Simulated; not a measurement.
Here is a crystal structure:

```
Zn Ni
1.0
     2.57789    0.00000    0.00000
     0.00000    2.57789    0.00000
     0.00000    0.00000    3.00827
Zn Ni
1 1
Direct
  0.50000 0.50000 0.50000
  0.00000 0.00000 0.00000
```

### Work out the structure from the coordinates.

It has the composition ZnNi. The symmetry is that of P4/mmm (No. 123), on a primitive tetragonal lattice. The cell comprises 1 formula unit: 1 Zn, 1 Ni. Each Zn has eight Ni and four Zn (2.36 Å to Ni, 2.58 Å to Zn). About every Ni there are eight Zn and four Ni (2.36 Å to Zn, 2.58 Å to Ni). The bonds build a three-dimensional framework.

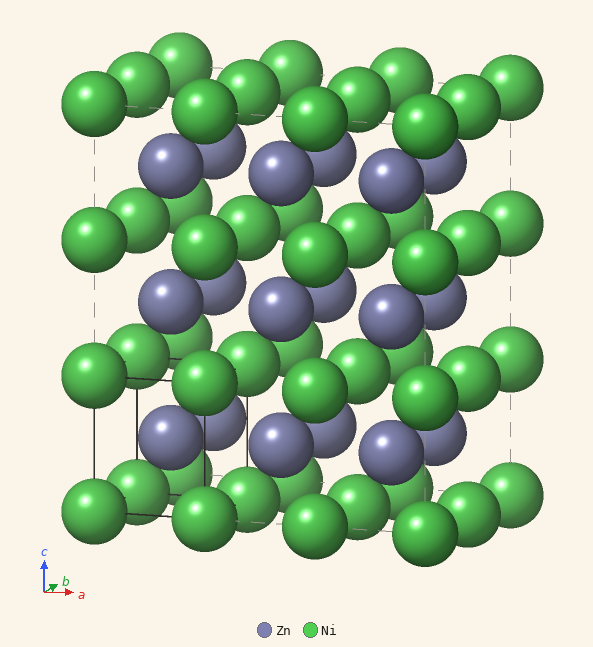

This spheres-only model is shown slightly off an axis. Shown are 3×2×3 repeats of the conventional unit cell, one of them outlined in solid lines.

The structure was taken from a structure as deposited in the Crystallography Open Database. The cell was then strained or its atoms displaced on purpose. It was run through an electronic-structure code as a DFT input.

At this level of theory the cell isn't at rest (compressed, at 35 GPa), so its distances can differ from those at equilibrium, the more so the softer the solid.

Cost: the run behind this (2 atoms in its input) took 2 min of wall time on one thread of Arm Neoverse V2, with a peak memory of 0.99 GiB. The command was `dft run input.yaml --threads 1 --pin off --max-ram 3072MiB --backend cpu --events-out ev --progress --plain --runs-dir out`. The host was shared, and the program was a development build.
